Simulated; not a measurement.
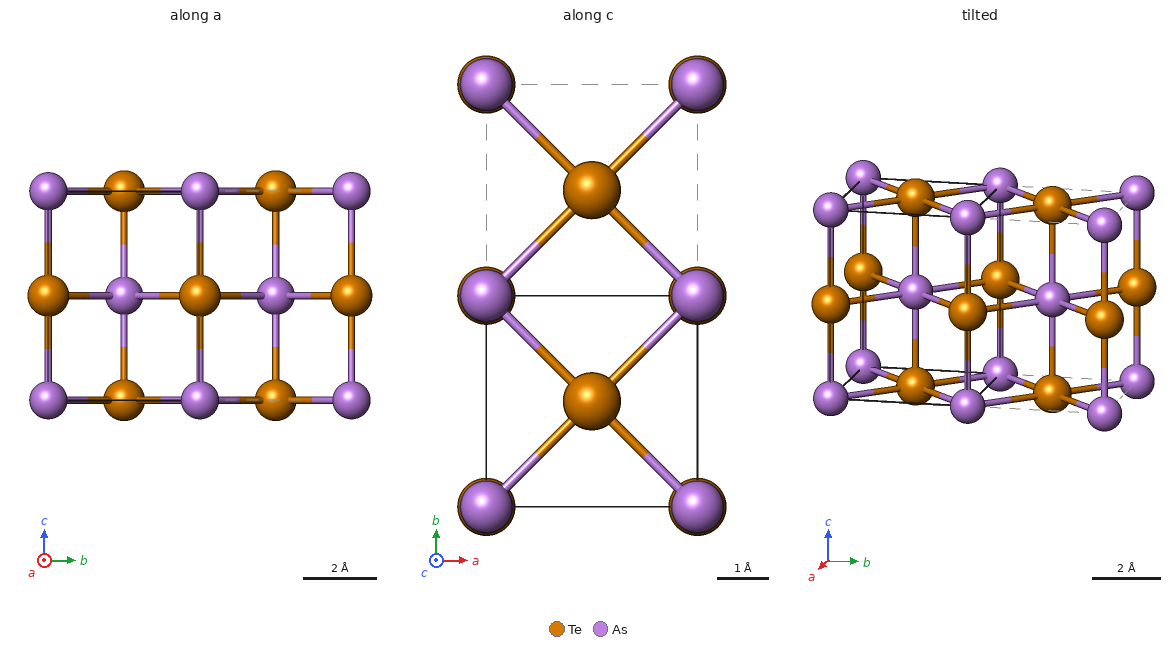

An orthographic ball-and-stick view of the structure, along the a axis, along the c axis and slightly off an axis. The conventional unit cell (solid box) is repeated to 1×2×1 cells. Cell: a = 4.197 Å, b = 4.197 Å, c = 5.787 Å, α = 90.00°, β = 90.00°, γ = 90.00°.

Chemical formula TeAs. It belongs to space group I4/mmm (No. 139) and has a body-centred tetragonal lattice. One cell contains 2 Te, 2 As, 4 atoms in all. Counting contacts within bonding distance, the coordination numbers are Te 6 and As 6.

Provenance: a structure listed in the Materials Project. The cell was then strained or its atoms displaced on purpose. The program was used for an electronic-structure calculation on it.

The PBEsol+D3(BJ) single point behind this (2 atoms in its input) took 11 s (wall time) on one thread of Intel Xeon Platinum 8488C (Sapphire Rapids), with a peak memory of 0.53 GiB. The host was shared, and the program was a development build.
